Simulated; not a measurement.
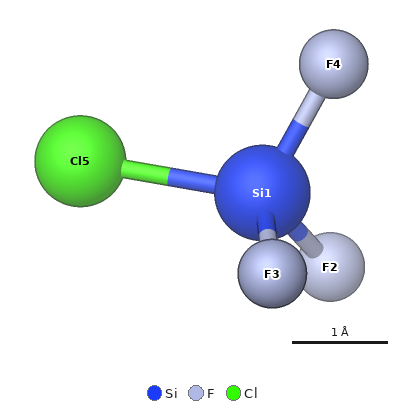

Figure 1. The structure as given in the input (ball-and-stick view, seen at a tilt; atoms are numbered from 1 in the order of the input). Bond lengths as drawn: Cl–Si 2.00 Å and F–Si 1.57 Å.

**Single-point calculation of SiClF₃**

- system: SiClF₃
- method: RKS SPW92 (LDA)/def2-TZVPP

The geometry comes from this level: PBE0-D4/def2-TZVP.

**The input**
```yaml
crystal:
  periodic: [false, false, false]
  atoms:
    - {symbol: Si, position_ang: [-0.923287, -0.008698, -0.332486]}
    - {symbol: F, position_ang: [-0.181560, -1.149005, -1.108703]}
    - {symbol: F, position_ang: [-2.374495, 0.121691, -0.906908]}
    - {symbol: F, position_ang: [-1.020321, -0.415828, 1.176752]}
    - {symbol: Cl, position_ang: [0.061249, 1.721177, -0.526109]}
basis:
  gaussian: {orbitals: def2-TZVPP}
hamiltonian: {xc: lda}
```

Run as:
```bash
dft run in.yaml --threads 8 --pin off --events-out ev --progress --plain --max-ram 19148MiB
```

**Output**
```
Functional definition: SPW92
  name "SPW92"
  cite "Dirac, Proc. Camb. Phil. Soc. 26, 376 (1930) doi:10.1017/S0305004100016108"
  cite "Slater, Phys. Rev. 81, 385 (1951) doi:10.1103/PhysRev.81.385"
  cite "Perdew & Wang, Phys. Rev. B 45, 13244 (1992) doi:10.1103/PhysRevB.45.13244"
  exchange = slater_x
  correlation = pw_c
1050 factors; their error is unknown
mean field evaluation 1: about -28435.2595 eV, gradient 5.4e1 eV
mean field evaluation 2: about -28423.6635 eV, gradient 1.1e2 eV
mean field evaluation 4: about -28439.1200 eV, gradient 1.9e0 eV
mean field evaluation 8: about -28439.1267 eV, gradient 4.3e-2 eV
mean field evaluation 16: about -28439.1019 eV, gradient 3.7e-5 eV
mean field -28439.10193001 eV, -1045.1177192122 hartree, gradient 3.7e-5 eV, S^2 0.000000; 0 other end points of the search recorded, 0 dependent functions left out
reference -28439.10195795 eV, -1045.1177202389 hartree; 29, 29 occupied and 148, 148 virtual orbitals, 1050 factors
Total energy: -28439.10195795 eV, -1045.1177202389 hartree
```

**Summary**

| quantity | value |
| --- | --- |
| outcome | converged |
| total energy | −28439.1020 eV |
| SCF solution under orbital rotations | stable |
| hardware | 8 threads of Arm Neoverse V2, 23 GiB of memory available, shared host |
| peak memory | 0.5 GiB |

The run behind this (5 atoms in its input) took 0.4 s of wall time on 8 threads of Arm Neoverse V2. The machine was shared, so the time is rough. The program was a development build.
